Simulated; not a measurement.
**V_N-V_Be in Be3N2 (P6_3/mmc), charge −1**

How does the lattice of Be3N2 (P6_3/mmc) respond to V_N-V_Be at charge −1, and which states lie at the filling edge? The model is a cell of 120 host atoms with 1 N and 1 Be taken out.

Method: plane-wave PAW DFT, PBEsol and r2SCAN; relaxation and single points of a defect supercell at fixed charge in a uniform background.

## 1. Set-up

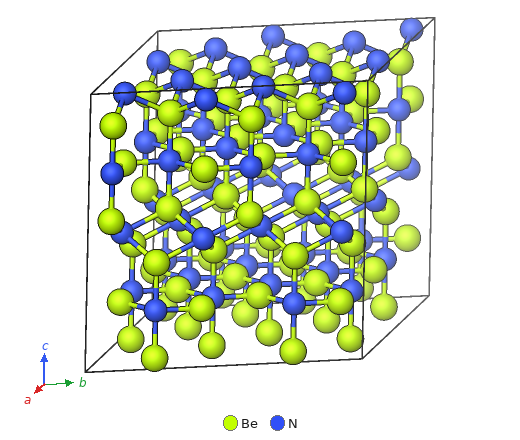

The cell as given, slightly off an axis (beryllium green, nitrogen blue). Some periodic images of atoms are drawn too.

The cell holds 118 atoms: 71 Be and 47 N. Cell: a = 9.829 Å, b = 9.829 Å, c = 9.710 Å, α = 90.0°, β = 90.0°, γ = 120.0°. It derives from Be3N2 (space group P6_3/mmc). Nearest the centre at fractional (0.500, 0.583, 0.539): Be100 at 1.82 Å, Be42 at 1.82 Å, Be94 at 2.20 Å, N54 at 2.20 Å, N111 at 2.20 Å, Be6 at 2.20 Å, Be105 at 2.21 Å, N116 at 2.21 Å. The cell carries charge −1.

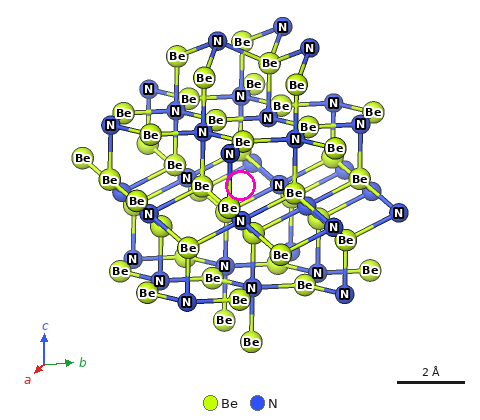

The atoms within 5 Å of the centre. A ring marks the centre wherever it is empty.

Screening for the image-charge correction: ε∞ = (4.54, 4.54, 5.47), ε0 = (11.71, 11.71, 32.82), from a response run on this crystal (DFPT, PBEsol) at that run's own cell.

The cell's shortest repeat is 9.7 Å.

## 2. Relaxation, PBEsol

Each atom starts 0.05 Å or so off its site in a random direction: a symmetric start keeps its symmetry, and would miss off-centre moves and Jahn–Teller distortions. Forces are taken at one point at (¼, ¼, ¼). The cell holds 1 electron more than the neutral one, with a uniform background that keeps it neutral on the whole.

File qm1.relax/input.yaml:

```yaml
crystal:
  lattice:
    - [8.51188336, 4.91433815, 0.0]
    - [-8.51188336, 4.91433815, 0.0]
    - [0.0, 0.0, 9.71005664]
  atoms:
    - { symbol: Be, position: [0.0, 0.33333333, 0.07824696] }
    - { symbol: Be, position: [0.16666667, 0.16666667, 0.07824696] }
    - { symbol: Be, position: [0.33333333, 0.0, 0.07824696] }
    - { symbol: Be, position: [0.0, 0.16666667, 0.57824696] }
    - { symbol: Be, position: [0.16666667, 0.0, 0.57824696] }
    - { symbol: Be, position: [0.33333333, 0.33333333, 0.57824696] }
    - { symbol: Be, position: [0.0, 0.16666667, 0.92175304] }
    - { symbol: Be, position: [0.16666667, 0.0, 0.92175304] }
    - { symbol: Be, position: [0.33333333, 0.33333333, 0.92175304] }
    - { symbol: Be, position: [0.0, 0.33333333, 0.42175304] }
    - { symbol: Be, position: [0.16666667, 0.16666667, 0.42175304] }
    - { symbol: Be, position: [0.33333333, 0.0, 0.42175304] }
    - { symbol: Be, position: [0.0, 0.0, 0.25] }
    - { symbol: Be, position: [0.16666667, 0.33333333, 0.25] }
    - { symbol: Be, position: [0.33333333, 0.16666667, 0.25] }
    - { symbol: Be, position: [0.0, 0.0, 0.75] }
    - { symbol: Be, position: [0.16666667, 0.33333333, 0.75] }
    - { symbol: Be, position: [0.33333333, 0.16666667, 0.75] }
    - { symbol: "N", position: [0.0, 0.0, 0.0] }
    - { symbol: "N", position: [0.16666667, 0.33333333, 0.0] }
    - { symbol: "N", position: [0.33333333, 0.16666667, 0.0] }
    - { symbol: "N", position: [0.0, 0.0, 0.5] }
    - { symbol: "N", position: [0.16666667, 0.33333333, 0.5] }
    - { symbol: "N", position: [0.33333333, 0.16666667, 0.5] }
    - { symbol: "N", position: [0.0, 0.33333333, 0.25] }
    - { symbol: "N", position: [0.16666667, 0.16666667, 0.25] }
    - { symbol: "N", position: [0.33333333, 0.0, 0.25] }
    - { symbol: "N", position: [0.0, 0.16666667, 0.75] }
    - { symbol: "N", position: [0.16666667, 0.0, 0.75] }
    - { symbol: "N", position: [0.33333333, 0.33333333, 0.75] }
    - { symbol: Be, position: [0.0, 0.83333333, 0.07824696] }
    - { symbol: Be, position: [0.16666667, 0.66666667, 0.07824696] }
    - { symbol: Be, position: [0.33333333, 0.5, 0.07824696] }
    - { symbol: Be, position: [0.0, 0.66666667, 0.57824696] }
    - { symbol: Be, position: [0.16666667, 0.5, 0.57824696] }
    - { symbol: Be, position: [0.33333333, 0.83333333, 0.57824696] }
    - { symbol: Be, position: [0.0, 0.66666667, 0.92175304] }
    - { symbol: Be, position: [0.16666667, 0.5, 0.92175304] }
    - { symbol: Be, position: [0.33333333, 0.83333333, 0.92175304] }
    - { symbol: Be, position: [0.0, 0.83333333, 0.42175304] }
    - { symbol: Be, position: [0.16666667, 0.66666667, 0.42175304] }
    - { symbol: Be, position: [0.33333333, 0.5, 0.42175304] }
    - { symbol: Be, position: [0.0, 0.5, 0.25] }
    - { symbol: Be, position: [0.16666667, 0.83333333, 0.25] }
    - { symbol: Be, position: [0.33333333, 0.66666667, 0.25] }
    - { symbol: Be, position: [0.0, 0.5, 0.75] }
    - { symbol: Be, position: [0.16666667, 0.83333333, 0.75] }
    - { symbol: Be, position: [0.33333333, 0.66666667, 0.75] }
    - { symbol: "N", position: [0.0, 0.5, 0.0] }
    - { symbol: "N", position: [0.16666667, 0.83333333, 0.0] }
    - { symbol: "N", position: [0.33333333, 0.66666667, 0.0] }
    - { symbol: "N", position: [0.0, 0.5, 0.5] }
    - { symbol: "N", position: [0.16666667, 0.83333333, 0.5] }
    - { symbol: "N", position: [0.33333333, 0.66666667, 0.5] }
    - { symbol: "N", position: [0.0, 0.83333333, 0.25] }
    - { symbol: "N", position: [0.16666667, 0.66666667, 0.25] }
    - { symbol: "N", position: [0.33333333, 0.5, 0.25] }
    - { symbol: "N", position: [0.0, 0.66666667, 0.75] }
    - { symbol: "N", position: [0.16666667, 0.5, 0.75] }
    - { symbol: "N", position: [0.33333333, 0.83333333, 0.75] }
    - { symbol: Be, position: [0.5, 0.33333333, 0.07824696] }
    - { symbol: Be, position: [0.66666667, 0.16666667, 0.07824696] }
    - { symbol: Be, position: [0.83333333, 0.0, 0.07824696] }
    - { symbol: Be, position: [0.5, 0.16666667, 0.57824696] }
    - { symbol: Be, position: [0.66666667, 0.0, 0.57824696] }
    - { symbol: Be, position: [0.83333333, 0.33333333, 0.57824696] }
    - { symbol: Be, position: [0.5, 0.16666667, 0.92175304] }
    - { symbol: Be, position: [0.66666667, 0.0, 0.92175304] }
    - { symbol: Be, position: [0.83333333, 0.33333333, 0.92175304] }
    - { symbol: Be, position: [0.5, 0.33333333, 0.42175304] }
    - { symbol: Be, position: [0.66666667, 0.16666667, 0.42175304] }
    - { symbol: Be, position: [0.83333333, 0.0, 0.42175304] }
    - { symbol: Be, position: [0.5, 0.0, 0.25] }
    - { symbol: Be, position: [0.66666667, 0.33333333, 0.25] }
    - { symbol: Be, position: [0.83333333, 0.16666667, 0.25] }
    - { symbol: Be, position: [0.5, 0.0, 0.75] }
    - { symbol: Be, position: [0.66666667, 0.33333333, 0.75] }
    - { symbol: Be, position: [0.83333333, 0.16666667, 0.75] }
    - { symbol: "N", position: [0.5, 0.0, 0.0] }
    - { symbol: "N", position: [0.66666667, 0.33333333, 0.0] }
    - { symbol: "N", position: [0.83333333, 0.16666667, 0.0] }
    - { symbol: "N", position: [0.5, 0.0, 0.5] }
    - { symbol: "N", position: [0.66666667, 0.33333333, 0.5] }
    - { symbol: "N", position: [0.83333333, 0.16666667, 0.5] }
    - { symbol: "N", position: [0.5, 0.33333333, 0.25] }
    - { symbol: "N", position: [0.66666667, 0.16666667, 0.25] }
    - { symbol: "N", position: [0.83333333, 0.0, 0.25] }
    - { symbol: "N", position: [0.5, 0.16666667, 0.75] }
    - { symbol: "N", position: [0.66666667, 0.0, 0.75] }
    - { symbol: "N", position: [0.83333333, 0.33333333, 0.75] }
    - { symbol: Be, position: [0.5, 0.83333333, 0.07824696] }
    - { symbol: Be, position: [0.66666667, 0.66666667, 0.07824696] }
    - { symbol: Be, position: [0.83333333, 0.5, 0.07824696] }
    - { symbol: Be, position: [0.66666667, 0.5, 0.57824696] }
    - { symbol: Be, position: [0.83333333, 0.83333333, 0.57824696] }
    - { symbol: Be, position: [0.5, 0.66666667, 0.92175304] }
    - { symbol: Be, position: [0.66666667, 0.5, 0.92175304] }
    - { symbol: Be, position: [0.83333333, 0.83333333, 0.92175304] }
    - { symbol: Be, position: [0.5, 0.83333333, 0.42175304] }
    - { symbol: Be, position: [0.66666667, 0.66666667, 0.42175304] }
    - { symbol: Be, position: [0.83333333, 0.5, 0.42175304] }
    - { symbol: Be, position: [0.5, 0.5, 0.25] }
    - { symbol: Be, position: [0.66666667, 0.83333333, 0.25] }
    - { symbol: Be, position: [0.83333333, 0.66666667, 0.25] }
    - { symbol: Be, position: [0.5, 0.5, 0.75] }
    - { symbol: Be, position: [0.66666667, 0.83333333, 0.75] }
    - { symbol: Be, position: [0.83333333, 0.66666667, 0.75] }
    - { symbol: "N", position: [0.5, 0.5, 0.0] }
    - { symbol: "N", position: [0.66666667, 0.83333333, 0.0] }
    - { symbol: "N", position: [0.83333333, 0.66666667, 0.0] }
    - { symbol: "N", position: [0.66666667, 0.83333333, 0.5] }
    - { symbol: "N", position: [0.83333333, 0.66666667, 0.5] }
    - { symbol: "N", position: [0.5, 0.83333333, 0.25] }
    - { symbol: "N", position: [0.66666667, 0.66666667, 0.25] }
    - { symbol: "N", position: [0.83333333, 0.5, 0.25] }
    - { symbol: "N", position: [0.5, 0.66666667, 0.75] }
    - { symbol: "N", position: [0.66666667, 0.5, 0.75] }
    - { symbol: "N", position: [0.83333333, 0.83333333, 0.75] }
  host:
    repeats: [2, 2, 1]
    atoms:
      - { symbol: Be, position: [0.0, 0.66666667, 0.07824696] }
      - { symbol: Be, position: [0.33333333, 0.33333333, 0.07824696] }
      # ... 28 more atoms of the perfect host
total_charge: -1
basis:
  ecutwfc: 420
  xc_grid: 2
hamiltonian:
  xc: pbesol
kpoints:
  mp_grid: { grid: [1, 1, 1], shift: [0.25, 0.25, 0.25] }
scf:
  occupations: { method: fixed }
  max_iter: 80
output:
  forces: true
  charged_corrections:
    epsilon: [4.54, 4.54, 5.47]
    static_epsilon: [11.71, 11.71, 32.82]
    defect_position: [0.5, 0.583333, 0.539123]
relax:
  f_tol: 0.02
  max_steps: 80
  random_displacement: { amplitude: 0.05, seed: 5615 }
checkpoint:
  write: "../qm1.relax.run"
  compress: false
  write_wavefunctions: true
  write_every: 100000
```

Launch:

```
dft run input.yaml --threads 4 --pin off --max-ram 7536MiB --backend cpu --events-out ev --progress --plain --runs-dir out
```

Numbers of over 12 decimals in the logs are rounded to 6 here.

What it wrote:

```text
[... repeated set-up lines and file paths are left out, and long positions are rounded to six places ...]
Engine: dft, aarch64-unknown-linux-gnu
Pseudopotentials: kind: paw
Pseudopotential: Be, paw, valence charge 2, recommended cutoff 420 eV (normal), Be.paw
Pseudopotential: N, paw, valence charge 5, recommended cutoff 420 eV (normal), N.paw
Functional definition: PBEsol
  exchange = pbesol_x
  correlation = pbesol_c
Crystal: 118 atoms, lattice volume = 812.349 Å³
Basis set: ecut = 420 eV, 15933 PW (Γ), exchange–correlation on 144×144×144 points (8 copies of the dense FFT grid, shifted against one another)
Bands: 307, of which v1, the nominal top of the filled ones, is band 189 counted from 1 (188 counted from 0)
Symmetry: 1 space group operations
k-points: 1
Non-local potential: Be, projectors of the file, l = 0: 2, l = 1: 2, l = 2: 1
Non-local potential: N, projectors of the file, l = 0: 2, l = 1: 2, l = 2: 1
PAW form: soft (Blöchl's): semilocal exchange-correlation on the pseudo side does not see the compensation charge
PAW frozen core: Be, regenerated for the run's functional, and the local potential with it (the file was generated under x = pbe(κ = 0.804, μ = 0.219515), c = pbe(β = 0.066725))
PAW frozen core: N, regenerated for the run's functional, and the local potential with it (the file was generated under x = pbe(κ = 0.804, μ = 0.219515), c = pbe(β = 0.066725))
PAW one-centre angular grid: Be, 110 points (default); XC on 64 Gauss nodes
PAW one-centre angular grid: N, 110 points (default); XC on 64 Gauss nodes
Initial density: superposition of atomic densities (neutral atoms scaled as one to the charged cell's electrons: chi_scale 0, normalization atom), corrected by the library's trained network
Initial wavefunctions: pseudopotential atomic-orbital guess
Functional: x = pbesol(κ = 0.804, μ = 0.123457), c = pbesol(β = 0.046)
SCF iter   1: F=—  HF=-24319.579244 eV  |F-HF|=—  |Δ(HF+E_count)|=         —  Δρ=1.19e-2  dr2=1.27e0  ethr=1.77e-3  ⟨swp⟩=6.0  Hψ=1138  notcnv=0  defer=115
preconditioner: auto → Resta (q_TF=auto, 2.402 Å⁻¹)  ε∞=3.7  [insulator: Δε(μ)=3.272 eV  Ē_g=15.279 eV  n_scr=198 (ndim 8)  ℏωp=25.3 eV  f_vac=0.000  ε∞_Penn≈3.7]
SCF iter   2: F=—  HF=-24319.220137 eV  |F-HF|=—  |Δ(HF+E_count)|=   3.59e-1  Δρ=2.28e-3  dr2=6.22e-2  ethr=3.36e-4  ⟨swp⟩=2.0  Hψ=438  notcnv=0  defer=116
SCF iter   3: F=—  HF=-24319.204740 eV  |F-HF|=—  |Δ(HF+E_count)|=   1.54e-2  Δρ=1.18e-3  dr2=1.35e-2  ethr=1.65e-5  ⟨swp⟩=3.0  Hψ=323  notcnv=0  defer=116
SCF iter   4: F=—  HF=-24319.200638 eV  |F-HF|=—  |Δ(HF+E_count)|=   4.10e-3  Δρ=3.35e-4  dr2=9.23e-4  ethr=3.56e-6  ⟨swp⟩=3.0  Hψ=327  notcnv=0  defer=116
SCF iter   5: F=—  HF=-24319.200396 eV  |F-HF|=—  |Δ(HF+E_count)|=   2.43e-4  Δρ=1.06e-4  dr2=8.15e-5  ethr=2.44e-7  ⟨swp⟩=2.0  Hψ=451  notcnv=0  defer=116
SCF iter   6: F=-24319.200391 eV  HF=-24319.200391 eV  |F-HF|=3.66e-7  |Δ(HF+E_count)|=   4.64e-6  Δρ=2.71e-5  dr2=4.91e-6  ethr=2.65e-9  ⟨swp⟩=5.0  Hψ=862  notcnv=0
SCF 1 converged in 6 iterations: F = -24319.200391 eV  dr2 = 4.91e-6
  greatest PAW one-centre occupation: 0.789 electrons in one spin orbital (limit 2), on the N atom at site 112 (counted from 0), in its partial waves of l = 0
relax step   1: F+E_penalty+E_count = -24319.20039062 eV  Δ(F+E_penalty+E_count) = +0.000e0 eV  max|allowed force component| = 2.214e0 eV/Å  Δτ_max = 0.0000 Å  (6 SCF iters, dr2 threshold 1.00e-5 eV, accepted)
[... the SCF cycles and remarks between the steps are left out from here to the last step ...]
relax step   2: F+E_penalty+E_count = -24321.86884429 eV  Δ(F+E_penalty+E_count) = -2.668e0 eV  max|allowed force component| = 1.217e0 eV/Å  Δτ_max = 0.1015 Å  (5 SCF iters, dr2 threshold 1.00e-4 eV, accepted)
relax step   3: F+E_penalty+E_count = -24323.04297478 eV  Δ(F+E_penalty+E_count) = -1.174e0 eV  max|allowed force component| = 2.462e-1 eV/Å  Δτ_max = 0.2000 Å  (6 SCF iters, dr2 threshold 9.25e-5 eV, accepted)
relax step   4: F+E_penalty+E_count = -24323.10981791 eV  Δ(F+E_penalty+E_count) = -6.684e-2 eV  max|allowed force component| = 1.134e-1 eV/Å  Δτ_max = 0.1463 Å  (6 SCF iters, dr2 threshold 3.79e-6 eV, accepted)
relax step   5: F+E_penalty+E_count = -24323.11877387 eV  Δ(F+E_penalty+E_count) = -8.956e-3 eV  max|allowed force component| = 2.878e-2 eV/Å  Δτ_max = 0.0342 Å  (5 SCF iters, dr2 threshold 8.04e-7 eV, accepted)
SCF iter   1: F=—  HF=-24323.119121 eV  |F-HF|=—  |Δ(HF+E_count)|=         —  Δρ=3.35e-4  dr2=1.11e-3  ethr=3.28e-6  ⟨swp⟩=5.0  Hψ=683  notcnv=0  defer=116
SCF iter   2: F=—  HF=-24323.118852 eV  |F-HF|=—  |Δ(HF+E_count)|=   2.70e-4  Δρ=1.68e-4  dr2=2.57e-4  ethr=2.94e-7  ⟨swp⟩=2.0  Hψ=447  notcnv=0  defer=116
SCF iter   3: F=—  HF=-24323.118780 eV  |F-HF|=—  |Δ(HF+E_count)|=   7.19e-5  Δρ=6.00e-5  dr2=3.16e-5  ethr=6.80e-8  ⟨swp⟩=2.0  Hψ=336  notcnv=0  defer=113
SCF iter   4: F=—  HF=-24323.119356 eV  |F-HF|=—  |Δ(HF+E_count)|=   5.77e-4  Δρ=1.07e-5  dr2=7.71e-7  ethr=8.36e-9  ⟨swp⟩=2.0  Hψ=378  notcnv=0  defer=113
SCF iter   5: F=-24323.119356 eV  HF=-24323.119356 eV  |F-HF|=4.90e-8  |Δ(HF+E_count)|=   1.34e-7  Δρ=3.27e-6  dr2=7.43e-8  ethr=2.65e-11  ⟨swp⟩=4.0  Hψ=847  notcnv=0
SCF 6 converged in 5 iterations: F = -24323.119356 eV  dr2 = 7.43e-8
relax step   6: F+E_penalty+E_count = -24323.11935616 eV  Δ(F+E_penalty+E_count) = -5.823e-4 eV  max|allowed force component| = 1.419e-2 eV/Å  Δτ_max = 0.0075 Å  (5 SCF iters, accepted)
NSCF: frozen V_eff on 1 k-points
the band table was solved once a step of the walk had ended and its energy, with any forces and stress, was formed, with the checks that follow a solve (1571 applications of the Hamiltonian). They found nothing against the state; [...]
SCF converged after 5 iterations
Free energy (F): -24323.119356 eV
Harris-Foulkes:  -24323.119356 eV  (|F-HF|=4.90e-8)
Internal energy: -24323.119356 eV  (E = F + TS)
E sigma→0 (E₀):  -24323.119356 eV
Fermi energy:    8.253988 eV
--- Per-component energies (eV) ---
  E_band       = 602.429534
  E_kinetic    = 7825.402758
  E_local      = -9944.964186  (includes V_loc(G=0)·N_el)
  E_nonlocal   = 2473.186484
  E_hartree    = 3207.536606
  E_xc         = -4262.274889
  E_vxc        = -5144.259413  (∫ρ·V_xc dr)
  E_paw        = -9842.018754  (= ΣΔE_a)
  E_vpaw       = -1022.007560  (= ΣTr[D̂ρ^β])
  E_aug_tail   = 0.004548  (compensation charges beyond the density's cutoff)
  E_ewald      = -13781.989291
  E_core_change = 1.997369  (= ΣΔE_core)
  E_smearing   = -0.000000  (= −TS)
  E_closure    = 0.000000  (closes the sum)
  E_deformation_potential = -18.381777  (in the stress; not in F)
  Σ components = -24323.119356   (vs F -24323.119356, Δ=0.00e0)
--- Forces (eV/Å), atoms counted from 1 ---
  atom   1  Be    -0.00029069     0.00003449    -0.00139451
  atom   2  Be    -0.00085378     0.00036223     0.00053144
  [... 3 atoms left out ...]
  atom   6  Be     0.00189173    -0.01036706     0.00631196
  [... 35 atoms left out ...]
  atom  42  Be    -0.00827123     0.00533820    -0.00610288
  [... 11 atoms left out ...]
  atom  54  N     -0.00425786     0.00006117     0.00284015
  [... 15 atoms left out ...]
  atom  70  Be     0.00876373    -0.00387529    -0.00095727
  [... 23 atoms left out ...]
  atom  94  Be     0.01223250     0.00284705     0.00427660
  [... 4 atoms left out ...]
  atom  99  Be     0.00021905    -0.00126691    -0.00273585
  atom 100  Be    -0.00853295     0.00826380    -0.00753887
  [... 4 atoms left out ...]
  atom 105  Be    -0.00681726     0.00226203     0.00973858
  [... 5 atoms left out ...]
  atom 111  N     -0.00154648     0.00400904     0.00322141
  [... 4 atoms left out ...]
  atom 116  N      0.00074754    -0.00078424    -0.00135006
  [... 2 atoms left out ...]
  max |Σ_I F_I| component: 5.05e-5 eV/Å
--- Charged-cell corrections in eV (Makov–Payne, q = -1.000 e, ε = [11.710, 11.710, 32.820]) ---
  F (periodic)     = -24323.119356  (uncorrected; the corrections below are reported, never added to it)
  E_corr1          = +0.124288  (monopole, q²α_M/2ε̄L, of the cell on which ε is isotropic)
  F Makov-Payne    = -24322.995068  (F + E_corr1; no measured alignment; for a localised charge, not one spread in a band: unchecked)
  no potential alignment in this run, which stands beside a crystal: run the host's input off dft write-host-input, and read the two finished runs by dft place-levels (neither reads a slab, a wire or a sheet, whose cell leaves a vacuum)
--- Band table (eV) ---
  k-point 0: bands = ["-8.4120", "-8.1640", "-8.1122", "-8.0029", [... 299 left out ...] "19.2220", "19.2598", "19.2975", "19.3088"]
--- Relaxed structure (6 steps of the walk, 6 accepted, 0 SCFs on fresh bases) ---
  F+E_penalty+E_count = -24323.11935616 eV   max|allowed force component| = 1.419e-2 eV/Å
  atoms:
    - { symbol: Be, position: [0.004110, 0.336371, 0.076394] }
    - { symbol: Be, position: [0.168696, 0.169652, 0.076172] }
    [... 3 atoms left out ...]
    - { symbol: Be, position: [0.325019, 0.323824, 0.577584] }
    [... 35 atoms left out ...]
    - { symbol: Be, position: [0.326211, 0.509190, 0.426076] }
    [... 11 atoms left out ...]
    - { symbol: N, position: [0.321648, 0.664890, 0.500102] }
    [... 15 atoms left out ...]
    - { symbol: Be, position: [0.500015, 0.325967, 0.423109] }
    [... 23 atoms left out ...]
    - { symbol: Be, position: [0.674968, 0.498571, 0.577612] }
    [... 4 atoms left out ...]
    - { symbol: Be, position: [0.500139, 0.812718, 0.431520] }
    - { symbol: Be, position: [0.673994, 0.682915, 0.426192] }
    [... 4 atoms left out ...]
    - { symbol: Be, position: [0.500109, 0.507232, 0.736776] }
    [... 5 atoms left out ...]
    - { symbol: N, position: [0.678866, 0.843696, 0.499839] }
    [... 4 atoms left out ...]
    - { symbol: N, position: [0.500100, 0.665864, 0.759556] }
    [... 2 atoms left out ...]
```

Elapsed: 72 s, on 4 threads of Arm Neoverse V1, shared host; peak memory 1.7 GiB; 4.6 min of CPU time.

(Part 1 of 2 ends here.)

[Logs are printed without paths, hosts, clocks, repeated set-up lines and the standing remarks that a program may print on its own settings, such as how far it seeks lower states.]

[Hosts, paths, dates, database ids (printed as entryN), source tags and the programs' standing remarks are cut or masked in the printed files.]

[A defect's name tells the site on which it was built; relaxed atoms can leave that site.]

[For some hosts the program warned that the k-mesh of the response run may be too coarse for force constants and the static dielectric constant; such warnings are not shown here.]
